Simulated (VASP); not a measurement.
# Driving VASP from ASE on BP, part 2 of 3

Do ASE scripts that read BP from different structure formats give one answer, and do several routes find one equilibrium volume? All runs use LDA. Left out of this account: 1 further run (self-consistent run: a reference on another mesh). The start is a cell from a database of measured crystal structures.

VASP 6.6.1; LDA; plane waves and PAW (B, P).

So far. Step 2 (Self-consistent run (LDA, through ASE)): The pressure is -5.28 GPa and the largest force 0.000 eV/Å, so the cell is not at a minimum at these settings. Step 3 (Self-consistent run (LDA, through ASE), try 2): The energy lies -0.10 meV an atom from the first script, since this cell and mesh sample the zone at other points.

## (4) Full relaxation (LDA, through ASE)

System of this step: BP. Symmetry: F-43m, No. 216, cubic system. Conventional cell: a = 4.538 Å, b = 4.538 Å, c = 4.538 Å, α = 90.00°, β = 90.00°, γ = 90.00°. Nearest to B lie 4 P at 1.97 Å. Nearest to P lie 4 B at 1.97 Å. Farther neighbours are not listed.

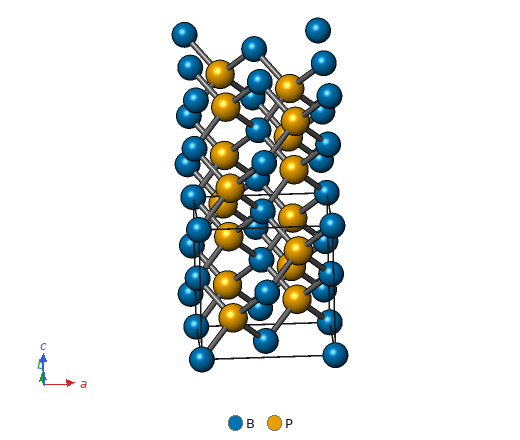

The cell of this step (boron blue, phosphorus orange). Bonds to atoms that aren't drawn are left out. 1×2×2 conventional cells are drawn. Some periodic images of atoms are drawn too.

The start need not lie at this functional's minimum. ISIF = 3 frees volume, shape and positions, and EDIFFG sets the threshold on forces and stress at which the search stops.

File run.py:

```python
import numpy as np
from ase.calculators.vasp import Vasp
from ase.io import read

atoms = read('BP.cif')

calc = Vasp(
    xc='lda',
    pp='LDA',
    prec='Accurate',
    encut=420,
    ediff=1e-06,
    nelm=100,
    ismear=-1,
    sigma=0.05,
    lreal=False,
    algo='Normal',
    nbands=10,
    lorbit=11,
    lwave=False,
    lcharg=False,
    kpar=2,
    ibrion=2,
    nsw=60,
    isif=3,
    ediffg=-0.01,
    pp_version='64',
    setups={'B': '', 'P': ''},
    kpts=(9, 9, 9),
    gamma=True,
    txt='vasp.out',
)
atoms.calc = calc

print("energy (eV):", round(atoms.get_potential_energy(), 6))
print("Fermi level (eV):", round(calc.get_fermi_level(), 4))
print("forces (eV/A):")
print(np.round(atoms.get_forces(), 4))
print("stress (GPa, Voigt, tension positive):", np.round(atoms.get_stress() * 160.21766, 3))
print("cell (A, degrees):", np.round(atoms.cell.cellpar(), 4))
print("volume (A^3):", round(atoms.get_volume(), 4))
print("positions:")
print(np.round(atoms.get_scaled_positions(), 5))
```

File BP.cif:

```cif
data_BP
_cell_length_a 3.20885057
_cell_length_b 3.20885057
_cell_length_c 3.20885057
_cell_angle_alpha 60.00000000
_cell_angle_beta 60.00000000
_cell_angle_gamma 60.00000000
_space_group_name_H-M_alt 'P1'
_space_group_name_Hall 'P 1'
_space_group_IT_number 1
loop_
_space_group_symop_operation_xyz
'x,y,z'
loop_
_atom_site_label
_atom_site_type_symbol
_atom_site_symmetry_multiplicity
_atom_site_Wyckoff_symbol
_atom_site_fract_x
_atom_site_fract_y
_atom_site_fract_z
_atom_site_occupancy
B1 B 1 a 0.0000000000 0.0000000000 0.0000000000 1
P1 P 1 a 0.2500000000 0.2500000000 0.2500000000 1
```

Potentials, in the order of the species: B and P (LDA family, release 64).

The run is started by

```
> export ASE_VASP_COMMAND="mpirun -np 2 vasp_std"
> python run.py
```

What it wrote:

```text
energy (eV): -14.398523
Fermi level (eV): 8.3534
forces (eV/A):
[[-0. -0. -0.]
 [ 0.  0.  0.]]
stress (GPa, Voigt, tension positive): [ 0.015  0.015  0.015  0.    -0.     0.   ]
cell (A, degrees): [ 3.1749  3.1749  3.1749 60.     60.     60.    ]
volume (A^3): 22.6301
positions:
[[0.   0.   0.  ]
 [0.25 0.25 0.25]]
```

Elapsed: 5.6 s, on 2 MPI ranks of AMD EPYC 9R45, shared host; peak memory 0.21 GiB; 9.1 s of CPU time.

The INCAR that ASE wrote:

```
ENCUT = 420.000000
SIGMA = 0.050000
EDIFF = 1.00e-06
EDIFFG = -1.00e-02
ALGO = Normal
PREC = Accurate
IBRION = 2
ISIF = 3
ISMEAR = -1
KPAR = 2
LORBIT = 11
NBANDS = 10
NELM = 100
NSW = 60
LCHARG = .FALSE.
LWAVE = .FALSE.
LREAL = .FALSE.
```

ASE turned this into the KPOINTS:

```
KPOINTS created by Atomic Simulation Environment
0
Gamma
9 9 9
0 0 0
```

VASP's own log, vasp.out:

```text
[... set-up lines as in an earlier step ...]
 entering main loop
       N       E                     dE             d eps       ncg     rms          rms(c)
DAV:   1     0.559936843694E+01    0.55994E+01   -0.35789E+03   708   0.604E+02
DAV:   2    -0.146754729153E+02   -0.20275E+02   -0.19180E+02  1002   0.103E+02
DAV:   3    -0.152090719111E+02   -0.53360E+00   -0.53274E+00   862   0.153E+01
DAV:   4    -0.152111896453E+02   -0.21177E-02   -0.21173E-02   852   0.113E+00
DAV:   5    -0.152112013042E+02   -0.11659E-04   -0.11658E-04   874   0.779E-02    0.734E+00
DAV:   6    -0.145108668300E+02    0.70033E+00   -0.16751E+00   772   0.592E+00    0.389E+00
DAV:   7    -0.143988559801E+02    0.11201E+00   -0.25800E-01   896   0.271E+00    0.127E+00
DAV:   8    -0.143860829776E+02    0.12773E-01   -0.34103E-02   820   0.101E+00    0.229E-01
DAV:   9    -0.143861098565E+02   -0.26879E-04   -0.73239E-04   800   0.201E-01    0.150E-01
DAV:  10    -0.143861069296E+02    0.29270E-05   -0.14041E-04   796   0.703E-02    0.330E-02
DAV:  11    -0.143861090891E+02   -0.21595E-05   -0.57671E-06   892   0.133E-02    0.363E-02
DAV:  12    -0.143861086990E+02    0.39015E-06   -0.20166E-06   446   0.641E-03
   1 F= -.14386109E+02 E0= -.14386109E+02  d E =-.143861E+02
 curvature:   0.00 expect dE= 0.000E+00 dE for cont linesearch  0.000E+00
 trial: gam= 0.00000 g(F)=  0.158E-47 g(S)=  0.429E-01 ort = 0.000E+00 (trialstep = 0.100E+01)
 search vector abs. value=  0.429E-01
 bond charge predicted
       N       E                     dE             d eps       ncg     rms          rms(c)
DAV:   1    -0.144215083325E+02   -0.35399E-01   -0.91787E-01   792   0.630E+00    0.121E+00
DAV:   2    -0.143980110873E+02    0.23497E-01   -0.48085E-02   778   0.118E+00    0.673E-01
DAV:   3    -0.143916639507E+02    0.63471E-02   -0.13710E-02   788   0.566E-01    0.176E-01
DAV:   4    -0.143912476284E+02    0.41632E-03   -0.43616E-04   836   0.131E-01    0.146E-01
DAV:   5    -0.143911416889E+02    0.10594E-03   -0.11846E-04   796   0.642E-02    0.663E-02
DAV:   6    -0.143911395000E+02    0.21889E-05   -0.33893E-06   778   0.128E-02    0.780E-03
DAV:   7    -0.143911394828E+02    0.17171E-07   -0.20407E-07   382   0.242E-03
   2 F= -.14391139E+02 E0= -.14391139E+02  d E =-.503078E-02
 trial-energy change:   -0.005031  1 .order   -0.004354   -0.042863    0.034156
 step:   0.5695(harm=  0.5565)  dis= 0.00000  next Energy=   -14.398438 (dE=-0.123E-01)
 bond charge predicted
       N       E                     dE             d eps       ncg     rms          rms(c)
DAV:   1    -0.144041497589E+02   -0.13010E-01   -0.16727E-01   782   0.264E+00    0.507E-01
DAV:   2    -0.143997763385E+02    0.43734E-02   -0.93023E-03   776   0.513E-01    0.283E-01
DAV:   3    -0.143986271040E+02    0.11492E-02   -0.24337E-03   786   0.239E-01    0.631E-02
DAV:   4    -0.143985407499E+02    0.86354E-04   -0.92512E-05   838   0.589E-02    0.546E-02
DAV:   5    -0.143985232571E+02    0.17493E-04   -0.19101E-05   820   0.258E-02    0.274E-02
DAV:   6    -0.143985228153E+02    0.44188E-06   -0.58238E-07   414   0.520E-03
   3 F= -.14398523E+02 E0= -.14398523E+02  d E =-.124141E-01
 curvature:  -0.28 expect dE=-0.939E-07 dE for cont linesearch -0.939E-07
 trial: gam=-0.00280 g(F)=  0.187E-48 g(S)=  0.338E-06 ort = 0.120E-03 (trialstep = 0.914E+00)
 search vector abs. value=  0.103E-09
 reached required accuracy - stopping structural energy minimisation
```

OUTCAR, selected parts (step 4):

```text
  LATTYP: Found a face centered cubic cell.
 ALAT       =     4.5379999957

The static configuration has the point symmetry T_d .

 Found     35 irreducible k-points:

   NELECT =       8.0000    total number of electrons

 E-fermi :   8.3534

 k-point     1 :       0.0000    0.0000    0.0000
  band No.  band energies     occupation
      1      -7.8830      2.00000
      2       7.7910      1.99997
      3       7.7910      1.99997
      4       7.7910      1.99997
      5      11.2204      0.00000
      6      11.2204      0.00000
      7      11.2204      0.00000
      8      15.6507      0.00000
      9      19.2747      0.00000
    ...

 k-point     2 :       0.1111    0.0000   -0.0000
  band No.  band energies     occupation
      1      -7.6551      2.00000
      2       6.2330      2.00000
      3       7.4303      2.00000
      4       7.4303      2.00000
      5      11.7195      0.00000
      6      11.7195      0.00000
      7      11.7323      0.00000
      8      16.2240      0.00000
      9      19.2192      0.00000
    ...

  Total       -0.0021608     -0.0021608     -0.0021608     -0.0000000      0.0000000      0.0000000
  in kB       -0.1529806     -0.1529806     -0.1529806     -0.0000000      0.0000000      0.0000000
  external PRESSURE =      -0.1529806 kB  Pullay stress =       0.0000000 kB

  energy-cutoff  :      420.00
  volume of cell :       22.63
      direct lattice vectors                 reciprocal lattice vectors
     3.174927544 -0.000000000 -0.000000000     0.314967818 -0.181846754 -0.128585073
     1.587463772  2.749567908 -0.000000000     0.000000000  0.363693509 -0.128585073
     1.587463772  0.916522636  2.592317484     0.000000000  0.000000000  0.385755219

 POSITION                                       TOTAL-FORCE (eV/Angst)
 -----------------------------------------------------------------------------------
      0.00000      0.00000      0.00000        -0.000000     -0.000000     -0.000000
      1.58746      0.91652      0.64808         0.000000      0.000000      0.000000
 -----------------------------------------------------------------------------------
    total drift:                                0.000000      0.000000     -0.000000

  FREE ENERGIE OF THE ION-ELECTRON SYSTEM (eV)
  ---------------------------------------------------
  free  energy   TOTEN  =       -14.3985228153 eV

  energy  without entropy=      -14.3985226774  energy(sigma->0) =      -14.39852275

 reached required accuracy - stopping structural energy minimisation

 total charge
# of ion       s       p       d       tot
------------------------------------------
    1        0.668   1.320   0.000   1.988
    2        0.995   1.602   0.000   2.597
--------------------------------------------------
tot          1.663   2.922   0.000   4.585

[... 5 parts as in an earlier step ...]

[... 6 further parts left out ...]
```

CONTCAR:

```
B  P
   1.00000000000000
     3.1749275438602735   -0.0000000000000000   -0.0000000000000000
     1.5874637719301372    2.7495679081579292   -0.0000000000000000
     1.5874637719301372    0.9165226360526432    2.5923174842551759
  B               P
     1     1
Direct
     0.0000000000000000    0.0000000000000000    0.0000000000000000
     0.2500000000000000    0.2500000000000000    0.2500000000000000
```

The run keeps the 24 symmetry operations of its start, so it cannot find a distortion of lower symmetry.

The steps of the relaxation:

```
step  energy less that of the first step (eV)  largest force (eV/Å)  pressure (GPa)  volume (Å³)
   1                                   0.0000                0.0000           -5.28        23.36
   2                                  -0.0050                0.0000            4.45        22.09
   3                                  -0.0124                0.0000           -0.02        22.63
```

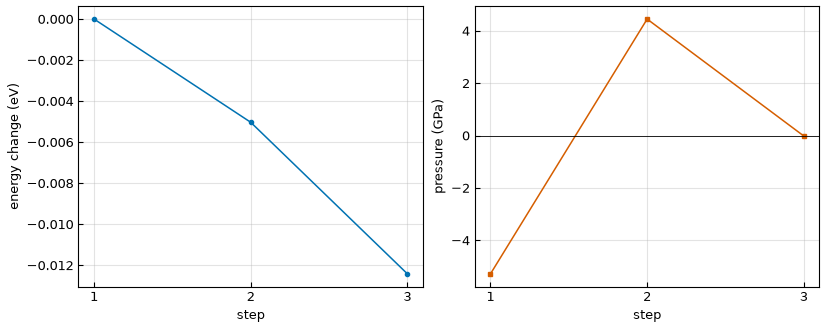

Energy and pressure along the relaxation.

```
conventional cell, symmetrised  before  after  change
                         a (Å)   4.538  4.490  -1.1 %
                         b (Å)   4.538  4.490  -1.1 %
                         c (Å)   4.538  4.490  -1.1 %
              volume (Å³/atom)   11.68  11.32  -3.1 %
```

Final coordinates:

```xyz
2
Lattice="3.1749 0.0000 0.0000 1.5875 2.7496 0.0000 1.5875 0.9165 2.5923" Properties=species:S:1:pos:R:3 pbc="T T T"
B     0.0000    0.0000    0.0000
P     1.5875    0.9165    0.6481
```

Numbers from this step:

| Property | Result |
| --- | --- |
| electrons | 8 |
| bands | 10 |
| irreducible k-points | 35 |
| free energy (TOTEN) | -14.40 eV |
| Fermi energy | 8.353 eV |
| pressure | -0.01530 GPa |
| conduction bottom at k | 0.4444, 0.4444, 0 |
| SCF cycles over all ionic steps | 25 |
| gap on the k-mesh | 1.162 eV |
| least direct gap on the k-mesh | 3.429 eV |

It ends with forces that vanish by symmetry and a pressure of -0.02 GPa.

## (5) Equation of state by an ASE loop (LDA)

An ASE loop scales the volume and fits the energies, which gives the bulk modulus from energies alone.

File run.py:

```python
import numpy as np
from ase.calculators.vasp import Vasp
from ase.io import read
from ase.eos import EquationOfState
from ase.units import GPa

atoms = read('structure.vasp')

calc = Vasp(
    xc='lda',
    pp='LDA',
    prec='Accurate',
    encut=420,
    ediff=1e-06,
    nelm=100,
    ismear=-1,
    sigma=0.05,
    lreal=False,
    algo='Normal',
    nbands=10,
    lorbit=11,
    lwave=False,
    lcharg=False,
    kpar=2,
    isif=2,
    pp_version='64',
    setups={'B': '', 'P': ''},
    kpts=(9, 9, 9),
    gamma=True,
    txt='vasp.out',
)
atoms.calc = calc

cell, volumes, energies = atoms.get_cell(), [], []
for x in [0.94, 0.96, 0.98, 1.0, 1.02, 1.04, 1.06]:
    atoms.set_cell(cell * x ** (1 / 3), scale_atoms=True)
    volumes.append(atoms.get_volume())
    energies.append(atoms.get_potential_energy())
    print(f"{x:.2f}  V = {volumes[-1]:.4f} A^3  E = {energies[-1]:.6f} eV")
v0, e0, b0 = EquationOfState(volumes, energies, eos="birchmurnaghan").fit()
print(f"V0 = {v0:.4f} A^3  E0 = {e0:.6f} eV  B0 = {b0 / GPa:.2f} GPa")
```

File structure.vasp:

```
BP
1.0
    0.0000000000      2.2690000000      2.2690000000
    2.2690000000      0.0000000000      2.2690000000
    2.2690000000      2.2690000000      0.0000000000
B P
1 1
Direct
    0.0000000000      0.0000000000      0.0000000000
    0.2500000000      0.2500000000      0.2500000000
```

What it wrote:

```text
0.94  V = 21.9615 A^3  E = -14.386973 eV
0.96  V = 22.4287 A^3  E = -14.397373 eV
0.98  V = 22.8960 A^3  E = -14.396731 eV
1.00  V = 23.3633 A^3  E = -14.386109 eV
1.02  V = 23.8305 A^3  E = -14.366435 eV
1.04  V = 24.2978 A^3  E = -14.338547 eV
1.06  V = 24.7651 A^3  E = -14.303224 eV
V0 = 22.6323 A^3  E0 = -14.398384 eV  B0 = 175.28 GPa
```

Elapsed: 19 s, on 2 MPI ranks; peak memory 0.2 GiB.

ASE turned this into the INCAR:

```
ENCUT = 420.000000
SIGMA = 0.050000
EDIFF = 1.00e-06
ALGO = Normal
PREC = Accurate
ISIF = 2
ISMEAR = -1
KPAR = 2
LORBIT = 11
NBANDS = 10
NELM = 100
LCHARG = .FALSE.
LWAVE = .FALSE.
LREAL = .FALSE.
```

The KPOINTS that ASE wrote:

```
KPOINTS created by Atomic Simulation Environment
0
Gamma
9 9 9
0 0 0
```

VASP's own log, vasp.out (the last of its runs):

```text
[banner, memory and clock lines left out]
running    2 mpi-ranks, on    1 nodes
 distrk:  each k-point on    1 cores,    2 groups
 distr:  one band on    1 cores,    1 groups

 POSCAR found type information on POSCAR B P
 POSCAR found :  2 types and       2 ions
 LDA part: xc-table for (Slater(with rela. corr.)+CA(PZ))
 , standard interpolation
 POSCAR, INCAR and KPOINTS ok, starting setup
 FFT: planning ... GRIDC
 FFT: planning ... GRID_SOFT
 FFT: planning ... GRID
 WAVECAR not read
 WARNING: random wavefunctions but no delay for mixing, default for NELMDL
 entering main loop
       N       E                     dE             d eps       ncg     rms          rms(c)
DAV:   1     0.533740774406E+01    0.53374E+01   -0.35375E+03   700   0.604E+02
DAV:   2    -0.145769619658E+02   -0.19914E+02   -0.19334E+02  1022   0.998E+01
DAV:   3    -0.149986396753E+02   -0.42168E+00   -0.42093E+00   866   0.138E+01
DAV:   4    -0.150001967431E+02   -0.15571E-02   -0.15568E-02   894   0.926E-01
DAV:   5    -0.150002049924E+02   -0.82493E-05   -0.82490E-05   834   0.607E-02    0.674E+00
DAV:   6    -0.144095074808E+02    0.59070E+00   -0.14865E+00   778   0.539E+00    0.358E+00
DAV:   7    -0.143153953122E+02    0.94112E-01   -0.20045E-01   870   0.240E+00    0.121E+00
DAV:   8    -0.143032037883E+02    0.12192E-01   -0.31179E-02   820   0.947E-01    0.202E-01
DAV:   9    -0.143032224429E+02   -0.18655E-04   -0.73588E-04   800   0.194E-01    0.127E-01
DAV:  10    -0.143032224238E+02    0.19042E-07   -0.14350E-04   798   0.709E-02    0.313E-02
DAV:  11    -0.143032246972E+02   -0.22734E-05   -0.44579E-06   922   0.124E-02    0.323E-02
DAV:  12    -0.143032242290E+02    0.46820E-06   -0.21079E-06   462   0.634E-03
   1 F= -.14303224E+02 E0= -.14303224E+02  d E =-.467396E-07
```

OUTCAR, selected parts (step 5):

```text
   ENCUT  =  420.0 eV  30.87 Ry    5.56 a.u.   5.47  5.47  5.47*2*pi/ulx,y,z

   NELECT =       8.0000    total number of electrons

 E-fermi :   7.3465

 k-point     1 :       0.0000    0.0000    0.0000
  band No.  band energies     occupation
      1      -8.1609      2.00000
      2       6.7250      1.99999
      3       6.7250      1.99999
      4       6.7250      1.99999
      5      10.0199      0.00000
      6      10.0199      0.00000
      7      10.0199      0.00000
      8      13.2242      0.00000
      9      17.5882      0.00000
    ...

  Total       -2.0604983     -2.0604983     -2.0604983     -0.0000000     -0.0000000     -0.0000000
  in kB     -133.3040982   -133.3040982   -133.3040982     -0.0000000     -0.0000000     -0.0000000
  external PRESSURE =    -133.3040982 kB  Pullay stress =       0.0000000 kB

 POSITION                                       TOTAL-FORCE (eV/Angst)
 -----------------------------------------------------------------------------------
      0.00000      0.00000      0.00000         0.000000      0.000000      0.000000
      1.15675      1.15675      1.15675        -0.000000     -0.000000     -0.000000
 -----------------------------------------------------------------------------------
    total drift:                                0.000000      0.000000      0.000000

  FREE ENERGIE OF THE ION-ELECTRON SYSTEM (eV)
  ---------------------------------------------------
  free  energy   TOTEN  =       -14.3032242290 eV

  energy  without entropy=      -14.3032241823  energy(sigma->0) =      -14.30322421

[... 4 parts as in an earlier step ...]

[... 12 further parts left out ...]
```

Numbers from this step:

```
bulk modulus                  : 175.3 GPa
equilibrium volume of the fit : 11.32 Å³/atom
```

The fitted volume lies +0.01 % from the relaxed one.

(Continued in part 3 of 3.)

[Lines on the potential files, build, host, timing and source positions are cut from VASP's logs without a mark.]

[Logs are printed without paths, hosts, clocks, repeated set-up lines and the standing remarks that a program may print on its own settings, such as how far it seeks lower states.]

[Hosts, paths, dates, database ids (printed as entryN), source tags and the programs' standing remarks are cut or masked in the printed files.]

[A measured line is paired with the nearest computed mode of its activity, which favours agreement.]

[In band tables of VASP the shares of atoms and orbitals are scaled to a sum of 1 inside the atoms' spheres.]
